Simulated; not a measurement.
**HfS2 (layers cut from the bulk crystal): band gap by G0W0 on PBE**

Aim: the quasiparticle gap of HfS2 (layers cut from the bulk crystal), starting from PBE.

Program: an electronic-structure code. Level of theory: PBE, then G0W0 on it, plane waves, PAW. Results are calculated unless marked as measured.

## Step 1: Set-up

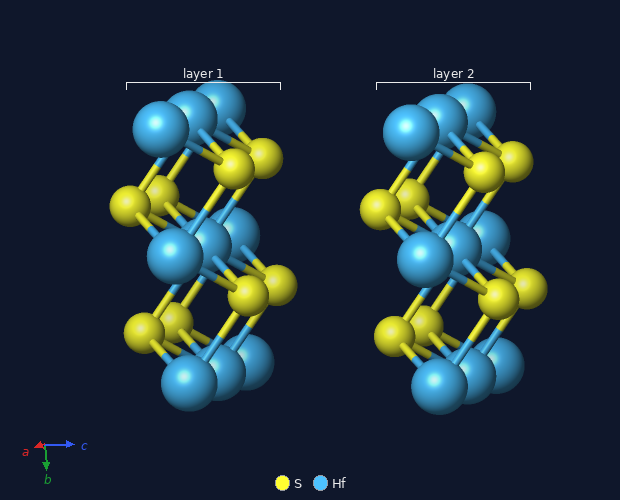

Start, viewed from the side, with the c axis across the page; sulfur yellow, hafnium blue. 2×2×1 cells are drawn. Some periodic images of atoms are drawn too.

The cell holds 6 atoms: 4 S and 2 Hf. Its edges and angles: a = 3.640 Å, b = 3.640 Å, c = 45.000 Å, α = 90.0°, β = 90.0°, γ = 120.0°. It derives from HfS2. Regions: layer 1, 3 atoms (2 S and 1 Hf); layer 2, 3 atoms (2 S and 1 Hf). Vacuum lies along c.

The start is a generated structure, not a measured one. At the settings of the band run the largest force is still 0.08 eV/Å. Spin-orbit coupling is left out unless a step names it. The Coulomb interaction is cut off across the vacuum.

## Step 2: Relaxation

A relaxation at this level of theory: leftover forces would pass straight into the levels.

This step: DFT, PBE-D3(BJ), plane waves, PAW; PAW set soft_1.

Input file input.yaml:

```yaml
crystal:
  lattice:
    - [3.63966418, 0.0, 0.0]
    - [-1.81983209, 3.1520416411, 0.0]
    - [0.0, 0.0, 45.0]
  atoms:
    - { symbol: S, position: [0.33333333, 0.66666666, 0.4009514563] }
    - { symbol: Hf, position: [0.0, 0.0, 0.4327159756] }
    - { symbol: S, position: [0.66666667, 0.33333334, 0.4644804862] }
    - { symbol: S, position: [0.33333333, 0.66666666, 0.5355195138] }
    - { symbol: Hf, position: [0.0, 0.0, 0.5672840244] }
    - { symbol: S, position: [0.66666667, 0.33333334, 0.5990485437] }
  periodic: [true, true, false]
kpoints:
  mp_grid: { grid: [6, 6, 1] }
hamiltonian:
  xc: pbe
  dispersion: d3bj
  pseudopotentials: { kind: paw, paw: { folder: soft_1 } }
scf:
  occupations: { method: fermi_dirac, width: 0.02 }
relax:
  f_tol: 0.01
  max_steps: 100
  cell: {}
```

Run with:

```sh
> dft run input.yaml --threads 4 --pin off --max-ram 17510MiB --backend cpu --events-out ev --progress --plain --runs-dir out
```

Numbers of over 12 decimals in the logs are rounded to 6 here.

Output:

```text
Engine: dft, aarch64-unknown-linux-gnu
Pseudopotentials: kind: paw
Pseudopotential: S, paw, valence charge 6, recommended cutoff 420 eV (normal), soft_1/S.paw
Pseudopotential: Hf, paw, valence charge 26, recommended cutoff 420 eV (normal), soft_1/Hf.paw
Functional definition: PBE
  parameter kappa = 0.804
  parameter beta = 0.066725
  exchange = pbe_x(kappa = kappa, mu = beta*pi^2/3)
  correlation = pbe_c(beta = beta)
Crystal: 6 atoms, lattice volume = 516.257 Å³
Basis set: ecut = 420 eV, 9955 PW (Γ), exchange–correlation on 50×50×640 points (8 copies of the dense FFT grid, shifted against one another)
Bands: 46, of which v1, the nominal top of the filled ones, is band 38 counted from 1 (37 counted from 0)
Symmetry: 12 space group operations
Space group: P-3m1 (ITA 164), of the structure as read, at distance tolerance 8.0e-5 Å
k-points: 7 of 36
Non-local potential: S, projectors of the file, l = 0: 2, l = 1: 2, l = 2: 1
Non-local potential: Hf, projectors of the file, l = 0: 3, l = 1: 2, l = 2: 2, l = 3: 3
PAW form: soft (Blöchl's): semilocal exchange-correlation on the pseudo side does not see the compensation charge
PAW one-centre angular grid: S, 110 points (default); XC on 64 Gauss nodes
PAW one-centre angular grid: Hf, 590 points (default); XC on 64 Gauss nodes
Initial density: superposition of atomic densities (neutral atoms: chi_scale 0, normalization atom)
Initial wavefunctions: pseudopotential atomic-orbital guess
Functional: x = pbe(κ = 0.804, μ = 0.219515), c = pbe(β = 0.066725)
SCF iter   1: F=—  HF=-35065.472005 eV  |F-HF|=—  |Δ(HF+E_count)|=         —  Δρ=2.72e-2  dr2=6.15e0  ethr=3.10e-3  ⟨swp⟩=17.3  Hψ=2202  notcnv=0
preconditioner: auto → Resta (q_TF=auto, 1.983 Å⁻¹)  ε∞=2.2  [insulator: Δε(μ)=2.249 eV  Ē_g=11.550 eV  σ=0.020 eV  W_gap=1.00  n_scr=28 (ndim 8)  ℏωp=12.7 eV  f_vac=0.722  D(μ)=0.00/eV (n_scr^D=0)  ε∞_Penn≈2.2  vacuum switching on, ρ_ref=9.7e-3 e/Å³]
SCF iter   2: F=—  HF=-35063.775634 eV  |F-HF|=—  |Δ(HF+E_count)|=    1.70e0  Δρ=1.06e-2  dr2=6.62e-1  ethr=3.10e-3  ⟨swp⟩=4.4  Hψ=842  notcnv=0  defer=16
SCF iter   3: F=—  HF=-35063.675010 eV  |F-HF|=—  |Δ(HF+E_count)|=   1.01e-1  Δρ=5.34e-3  dr2=1.42e-1  ethr=8.71e-4  ⟨swp⟩=3.9  Hψ=720  notcnv=0  defer=16
SCF iter   4: F=—  HF=-35063.664778 eV  |F-HF|=—  |Δ(HF+E_count)|=   1.02e-2  Δρ=2.36e-3  dr2=1.64e-2  ethr=1.86e-4  ⟨swp⟩=4.3  Hψ=804  notcnv=0  defer=16
SCF iter   5: F=—  HF=-35063.668733 eV  |F-HF|=—  |Δ(HF+E_count)|=   3.96e-3  Δρ=3.49e-4  dr2=8.41e-4  ethr=2.16e-5  ⟨swp⟩=2.4  Hψ=635  notcnv=0  defer=16
SCF iter   6: F=—  HF=-35063.668371 eV  |F-HF|=—  |Δ(HF+E_count)|=   3.62e-4  Δρ=1.44e-4  dr2=2.26e-4  ethr=1.11e-6  ⟨swp⟩=3.3  Hψ=790  notcnv=0  defer=16
SCF iter   7: F=—  HF=-35063.668411 eV  |F-HF|=—  |Δ(HF+E_count)|=   3.94e-5  Δρ=9.79e-5  dr2=2.68e-4  ethr=2.97e-7  ⟨swp⟩=3.3  Hψ=601  notcnv=0  defer=16
SCF iter   8: F=—  HF=-35063.668377 eV  |F-HF|=—  |Δ(HF+E_count)|=   3.35e-5  Δρ=3.08e-5  dr2=1.30e-5  ethr=2.97e-7  ⟨swp⟩=2.4  Hψ=378  notcnv=0  defer=16
SCF iter   9: F=—  HF=-35063.668481 eV  |F-HF|=—  |Δ(HF+E_count)|=   1.04e-4  Δρ=1.37e-5  dr2=6.34e-7  ethr=1.72e-8  ⟨swp⟩=3.1  Hψ=667  notcnv=0  defer=16
SCF iter  10: F=—  HF=-35063.668482 eV  |F-HF|=—  |Δ(HF+E_count)|=   7.77e-7  Δρ=1.29e-5  dr2=6.26e-7  ethr=1.32e-10  ⟨swp⟩=8.1  Hψ=1839  notcnv=0
SCF iter  11: F=-35063.668482 eV  HF=-35063.668482 eV  |F-HF|=7.21e-9  |Δ(HF+E_count)|=   1.88e-7  Δρ=2.31e-6  dr2=2.32e-8  ethr=1.32e-10  ⟨swp⟩=4.1  Hψ=1715  notcnv=0
SCF 1 converged in 11 iterations: F = -35063.668482 eV  dr2 = 2.32e-8
  greatest PAW one-centre occupation: 0.999 electrons in one spin orbital (limit 2), on the Hf atom at site 4 (counted from 0), in its partial waves of l = 0
relax step   1: F+E_penalty+E_count = -35063.66848198 eV  Δ(F+E_penalty+E_count) = +0.000e0 eV  max|allowed force component| = 2.312e-1 eV/Å  Δτ_max = 0.0000 Å  P = -0.402 N/m  Ω = 516.257 Å³  fix = [c, alpha, beta]  reactions: c -0.000 N/m  (11 SCF iters, dr2 threshold 1.00e-7 eV, accepted)
[...]
relax step   2: F+E_penalty+E_count = -35063.67467339 eV  Δ(F+E_penalty+E_count) = -6.191e-3 eV  max|allowed force component| = 3.611e-1 eV/Å  Δτ_max = 0.1915 Å  P = -0.587 N/m  Ω = 504.998 Å³  energy of the carried Pulay correction = +6.213e-4 eV  fix = [c, alpha, beta]  reactions: c -0.000 N/m  (9 SCF iters, dr2 threshold 6.00e-7 eV, accepted)
[...]
relax step   3: F+E_penalty+E_count = -35063.69649514 eV  Δ(F+E_penalty+E_count) = -2.182e-2 eV  max|allowed force component| = 1.406e-2 eV/Å  Δτ_max = 0.0387 Å  P = -0.306 N/m  Ω = 511.156 Å³  energy of the carried Pulay correction = +2.798e-4 eV  fix = [c, alpha, beta]  reactions: c -0.000 N/m  (7 SCF iters, dr2 threshold 6.00e-7 eV, accepted)
[...]
relax step   4: F+E_penalty+E_count = -35063.69682143 eV  Δ(F+E_penalty+E_count) = -3.263e-4 eV  max|allowed force component| = 1.130e-2 eV/Å  Δτ_max = 0.0092 Å  P = -0.135 N/m  Ω = 510.247 Å³  energy of the carried Pulay correction = +3.299e-4 eV  fix = [c, alpha, beta]  reactions: c -0.000 N/m  (7 SCF iters, dr2 threshold 6.55e-8 eV, accepted)
[...]
relax step   5: F+E_penalty+E_count = -35063.69691312 eV  Δ(F+E_penalty+E_count) = -9.169e-5 eV  max|allowed force component| = 3.526e-3 eV/Å  Δτ_max = 0.0061 Å  P = +0.002 N/m  Ω = 509.580 Å³  energy of the carried Pulay correction = +3.668e-4 eV  fix = [c, alpha, beta]  reactions: c +0.000 N/m  (7 SCF iters, dr2 threshold 1.28e-8 eV, accepted)
[...]
relax step   6: F+E_penalty+E_count = -35063.69655641 eV  Δ(F+E_penalty+E_count) = +3.567e-4 eV  max|allowed force component| = 3.413e-3 eV/Å  Δτ_max = 0.0000 Å  P = -0.002 N/m  Ω = 509.580 Å³  fix = [c, alpha, beta]  reactions: c -0.000 N/m  stress off target by 1.96e-3 N/m on what of the cell is left free  SCF on the basis re-selected at this cell (its energy is not comparable with the rows above)  (7 SCF iters)
basis re-selected at this cell: Δ(F+E_penalty+E_count) = +3.567e-4 eV, ΔP = -0.004 N/m vs the last step (what re-selecting the basis moved, of the pressure what is left beyond the Pulay correction that the steps carried, after the strain that the cell walked since its last selection, with what the two solves' SCF thresholds leave and, on support functions, any second-order correction that the steps lacked; it is no m [...]
SCF converged after 7 iterations
Free energy (F): -35063.696556 eV
Harris-Foulkes:  -35063.696556 eV  (|F-HF|=1.75e-10)
Internal energy: -35063.696556 eV  (E = F + TS)
E sigma→0 (E₀):  -35063.696556 eV
Fermi energy:    -5.755098 eV
--- Per-component energies (eV) ---
  E_band       = -1580.649074
  E_kinetic    = 1232.901109
  E_local      = -375550.862467  (includes V_loc(G=0)·N_el)
  E_nonlocal   = 260.163225
  E_hartree    = 186737.179027
  E_xc         = -888.015155
  E_vxc        = -839.397721  (∫ρ·V_xc dr)
  E_paw        = -17829.692375  (= ΣΔE_a)
  E_vpaw       = -157.810765  (= ΣTr[D̂ρ^β])
  E_aug_tail   = 0.000164  (compensation charges beyond the density's cutoff)
  E_ewald      = 170976.314085
  E_disp       = -1.684168  (pairwise vdW)
  E_smearing   = -0.000000  (= −TS)
  E_closure    = 0.000000  (closes the sum)
  Σ components = -35063.696556   (vs F -35063.696556, Δ=0.00e0)
--- Forces (eV/Å), atoms counted from 1 ---
  atom   1  S      0.00000000    -0.00000000     0.00341284
  atom   2  Hf     0.00000000     0.00000000     0.00118124
  atom   3  S      0.00000000     0.00000000    -0.00320143
  atom   4  S      0.00000000    -0.00000000     0.00320143
  atom   5  Hf    -0.00000000    -0.00000000    -0.00118124
  atom   6  S     -0.00000000     0.00000000    -0.00341284
  max |Σ_I F_I| component: 1.30e-18 eV/Å
--- 2D stress c σ (N/m, compression-positive) ---
       -0.001964      -0.000000      -0.000000
       -0.000000      -0.001964      -0.000000
       -0.000000      -0.000000      -0.000000
  P = ½ c Tr σ = -0.0020 N/m
--- Relaxed structure (5 steps of the walk, 5 accepted, 1 SCFs on fresh bases) ---
  F+E_penalty+E_count = -35063.69655641 eV   max|allowed force component| = 3.413e-3 eV/Å   (the final SCF, on the basis selected at the relaxed cell)
  cell:  # Å, volume = 509.5803 Å³
    - [3.616053, 0.0, 0]
    - [-1.808026, 3.131593, 0]
    - [0, 0, 45.0]
  atoms:
    - { symbol: S, position: [0.333333, 0.666667, 0.403359] }
    - { symbol: Hf, position: [2.7340158406759706e-18, 0, 0.435704] }
    - { symbol: S, position: [0.666667, 0.333333, 0.467985] }
    - { symbol: S, position: [0.333333, 0.666667, 0.532015] }
    - { symbol: Hf, position: [-2.7340158406759656e-18, 0, 0.564296] }
    - { symbol: S, position: [0.666667, 0.333333, 0.596641] }
```

Elapsed: 15 s, on 4 threads of Arm Neoverse V2, shared host; peak memory 0.94 GiB.

Step by step:

```csv
step,energy less that of the first step (eV),largest force component (eV/Å),volume (Å³)
1,0.0000,0.2312,516.26
2,-0.0062,0.3611,505.00
3,-0.0280,0.0141,511.16
4,-0.0283,0.0113,510.25
5,-0.0284,0.0035,509.58
6*,-0.0281,0.0034,509.58
```

Relaxation steps marked * repeat the geometry before them on a plane-wave basis chosen anew for their cell, so energy and pressure can jump there.

Forces are held to the 12 operations that the run works with; a distortion that breaks them can't arise in this run.

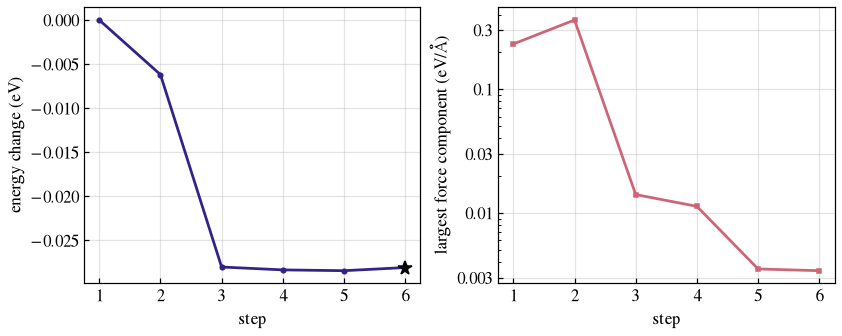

Energy and largest force along the relaxation. Stars mark steps on a basis chosen anew.

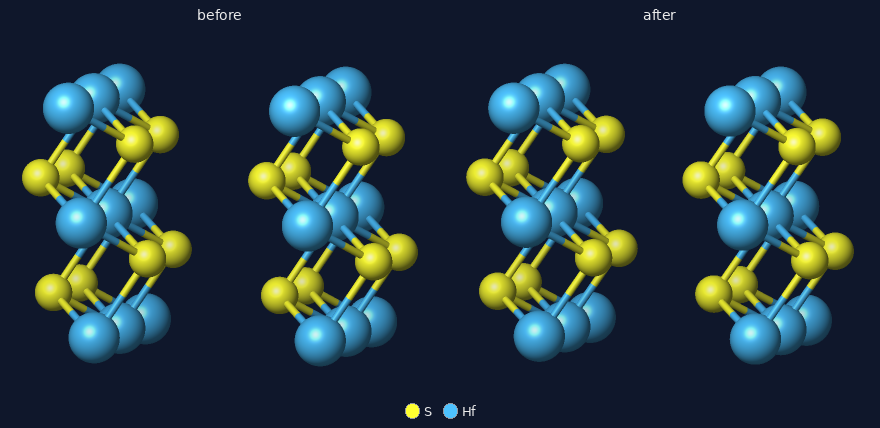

Before and after, at one scale.

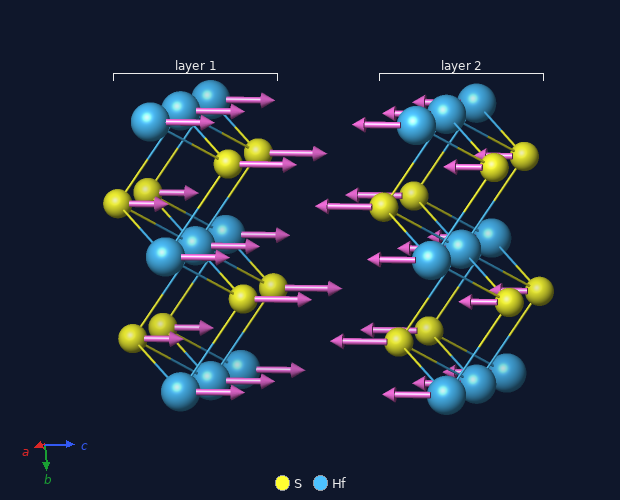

Displacements in the relaxation, exaggerated, measured against the changing cell; the longest in the cell stands for 0.16 Å. 2×2×1 cells are drawn. Some periodic images of atoms are drawn too.

```csv
cell as run,before,after,change
a (Å),3.640,3.616,-0.6 %
b (Å),3.640,3.616,-0.6 %
```

The atoms that moved most (Å, along periodic axes as changes of fractional coordinates times the final cell, across vacuum about the mean position):

```csv
atom,dx,dy,dz,length
S4,0.000,0.000,-0.158,0.158
S3,0.000,0.000,0.158,0.158
Hf2,0.000,0.000,0.134,0.134
Hf5,0.000,0.000,-0.134,0.134
S6,0.000,0.000,-0.108,0.108
S1,0.000,0.000,0.108,0.108
```

The relaxed structure:

```xyz
6
Lattice="3.6161 0.0000 0.0000 -1.8080 3.1316 0.0000 0.0000 0.0000 45.0000" Properties=species:S:1:pos:R:3
S     0.0000    2.0877   18.1512
Hf    0.0000    0.0000   19.6067
S     1.8080    1.0439   21.0593
S     0.0000    2.0877   23.9407
Hf    0.0000    0.0000   25.3933
S     1.8080    1.0439   26.8488
```

## Step 3: The PBE band structure

The cheap functional maps the bands first; the places of the edges decide which points the dearer methods must see.

This step: DFT, PBE, plane waves, PAW; PAW set soft_1.

The cell differs from the one that the last finished run ended in (c 45.000 → 40.600 Å).

Input file input.yaml:

```yaml
crystal:
  lattice:
    - [3.6160526248, 0.0, 0.0]
    - [-1.8080263124, 3.1315934345, 0.0]
    - [0.0, 0.0, 40.6]
  atoms:
    - { symbol: S, position: [0.3333333333, 0.6666666667, 0.3928857554] }
    - { symbol: Hf, position: [0.0, 0.0, 0.4287355543] }
    - { symbol: S, position: [0.6666666667, 0.3333333333, 0.4645152902] }
    - { symbol: S, position: [0.3333333333, 0.6666666667, 0.5354847098] }
    - { symbol: Hf, position: [0.0, 0.0, 0.5712644457] }
    - { symbol: S, position: [0.6666666667, 0.3333333333, 0.6071142446] }
  periodic: [true, true, false]
kpoints:
  mp_grid: { grid: [6, 6, 1] }
  band_path:
    path:
      - [0, 0, 0]
      - [0.5, 0, 0]
      - [0.3333333333333, 0.3333333333333, 0]
      - [0, 0, 0]
    npoints: 10
hamiltonian:
  xc: pbe
  pseudopotentials: { kind: paw, paw: { folder: soft_1 } }
scf:
  occupations: { method: fermi_dirac, width: 0.02 }
  n_extra_bands: 6
output:
  eigenvalues: true
  forces: true
  stress: true
  write_density: true
  write_potential: true
  elf: true
  volumetric_format: npy
```

Output:

```text
[...]
Crystal: 6 atoms, lattice volume = 459.755 Å³
Basis set: ecut = 420 eV, 8871 PW (Γ), exchange–correlation on 50×50×576 points (8 copies of the dense FFT grid, shifted against one another)
Bands: 44, of which v1, the nominal top of the filled ones, is band 38 counted from 1 (37 counted from 0)
Symmetry: 12 space group operations
[...]
k-points: 7 of 36
[...]
SCF iter   1: F=—  HF=-35063.767118 eV  |F-HF|=—  |Δ(HF+E_count)|=         —  Δρ=2.86e-2  dr2=6.00e0  ethr=3.10e-3  ⟨swp⟩=17.4  Hψ=2157  notcnv=0
[...]
SCF iter  10: F=-35062.012396 eV  HF=-35062.012395 eV  |F-HF|=2.30e-8  |Δ(HF+E_count)|=   1.24e-7  Δρ=2.12e-6  dr2=2.30e-8  ethr=1.32e-10  ⟨swp⟩=28.9  Hψ=3957  notcnv=0
SCF 1 converged in 10 iterations: F = -35062.012396 eV  dr2 = 2.30e-8
[...]
NSCF: frozen V_eff on 31 k-points
SCF converged after 10 iterations
Free energy (F): -35062.012396 eV
[...]
Internal energy: -35062.012396 eV  (E = F + TS)
E sigma→0 (E₀):  -35062.012396 eV
Fermi energy:    -5.755267 eV
[...]
--- Forces (eV/Å), atoms counted from 1 ---
  atom   1  S     -0.00000000    -0.00000000    -0.08333624
  atom   2  Hf    -0.00000000    -0.00000000    -0.07488455
  atom   3  S     -0.00000000     0.00000000    -0.03111808
  atom   4  S     -0.00000000    -0.00000000     0.03111808
  atom   5  Hf     0.00000000     0.00000000     0.07488455
  atom   6  S     -0.00000000     0.00000000     0.08333624
  max |Σ_I F_I| component: 3.70e-17 eV/Å
--- 2D stress c σ (N/m, compression-positive) ---
        2.575749      -0.000000       0.000000
       -0.000000       2.575749       0.000000
        0.000000       0.000000       0.000000
  P = ½ c Tr σ = 2.5757 N/m
--- Band table (eV; the first three rows and the last of 7) ---
  k-point 0: bands = [... 34 lower, -6.4044, -6.4044, -6.3194, -6.3194, -4.3097, -4.3097, -4.2826, -4.2826, ... 2 higher]
  k-point 1: bands = [... 34 lower, -7.0810, -7.0070, -6.8921, -6.5520, -4.4488, -4.4263, -3.5240, -3.5132, ... 2 higher]
  k-point 2: bands = [... 34 lower, -7.5056, -7.4729, -7.3360, -7.0444, -4.9876, -4.9197, -2.6240, -2.5718, ... 2 higher]
  k-point 6: bands = [... 34 lower, -8.3464, -8.1529, -8.1529, -8.0220, -3.5890, -3.4805, -2.8498, -2.8498, ... 2 higher]
```

Wall time 6.3 s (4 threads); peak memory 0.91 GiB; 24 s of CPU time.

Reading the cycles: dr2 is the Hartree energy of the density residual (eV), the measure of convergence; HF is the Harris–Foulkes estimate of the energy, which meets the free energy F at convergence.

Numbers from this step:

```yaml
filled_bands: 38
gap: 1.136 eV
valence_top_at: Γ
conduction_bottom_at: M
least_direct_gap: 2.001 eV
cell_height: 40.6 Å
thickness_between_outer_atoms: 8.698 Å
ionisation_potential_top_face: 6.319 eV
electron_affinity_top_face: 5.183 eV
```

The gap is indirect, with the least direct gap 0.86 eV higher.

Electronic bands along the path, in eV, zero at the top of the highest nominally filled band:

```csv
point,band 35,band 36,band 37,band 38,band 39,band 40,band 41,band 42
Γ,-0.09,-0.09,0.00,0.00,2.01,2.01,2.04,2.04
M,-1.64,-1.17,-1.05,-1.02,1.14,1.21,4.13,4.14
K,-2.03,-1.83,-1.83,-1.70,2.73,2.84,3.47,3.47
Γ,-0.09,-0.09,0.00,0.00,2.01,2.01,2.04,2.04
```

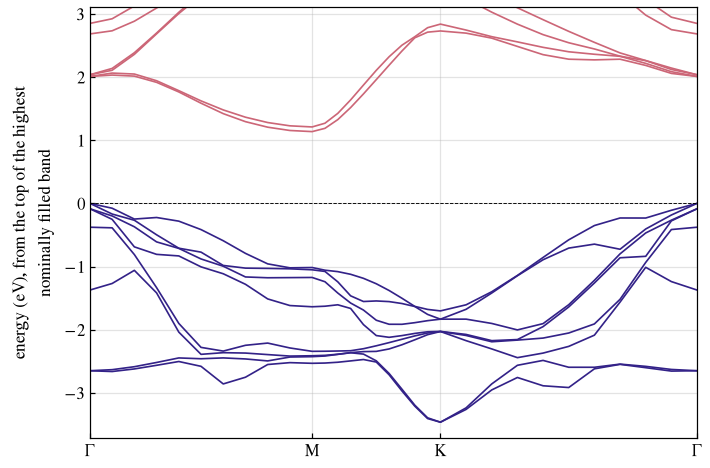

Electronic bands along the path; lines of filled and empty bands in two colours.

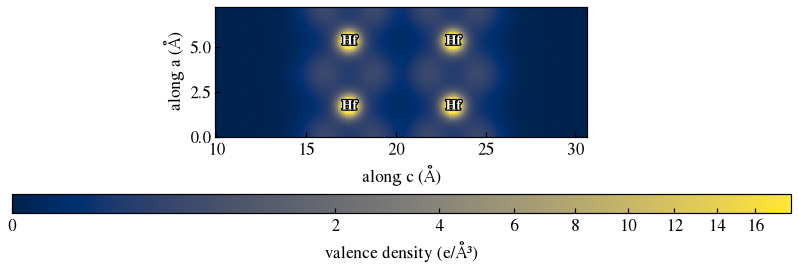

Valence density in the ca plane at fractional y = 0.000, with atoms of Hf within 0.2 Å of it. It is the smooth field of the valence electrons, not physical close to the nuclei. The map starts off the cell's origin, so that atoms lie inside it. The colour scale is stretched toward low values. The far vacuum is left out of the map.

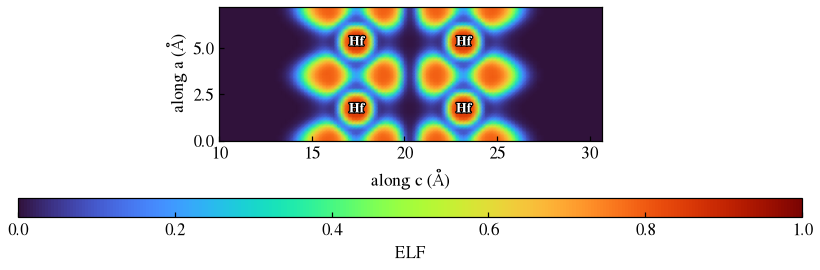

ELF in the ca plane at fractional y = 0.000, with atoms of Hf within 0.2 Å of it. It is the smooth field of the valence electrons, not physical close to the nuclei. The map starts off the cell's origin, so that atoms lie inside it. The far vacuum is left out of the map.

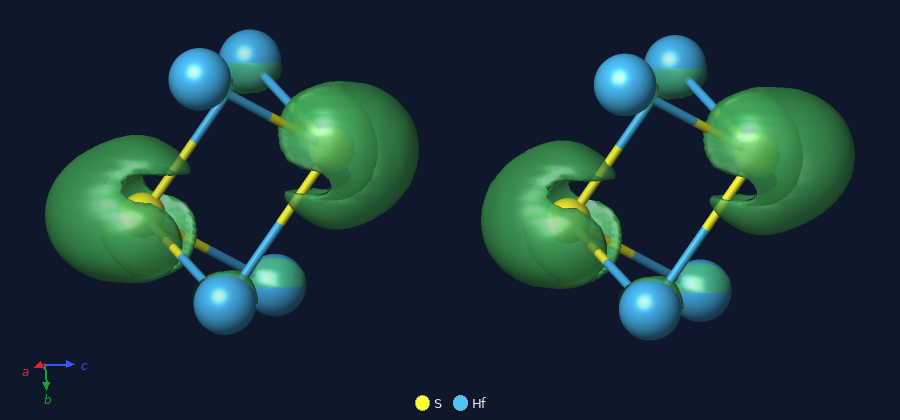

Surface of ELF = 0.84.

(Part 1 of 2 ends here.)

[Paths, hosts, dates, memory and timing lines, banners, echoed tables and standing remarks are left out of the program output.]

[Logs are printed without paths, hosts, clocks, repeated set-up lines and the standing remarks that a program may print on its own settings, such as how far it seeks lower states.]

[Runs of the session that timed out or met a known fault of the program may be left out.]

[Cells called generated may have been cut or substituted from an entry of the Crystallography Open Database or the Materials Project.]

[Hosts, paths, dates, database ids (printed as entryN), source tags and the programs' standing remarks are cut or masked in the printed files.]
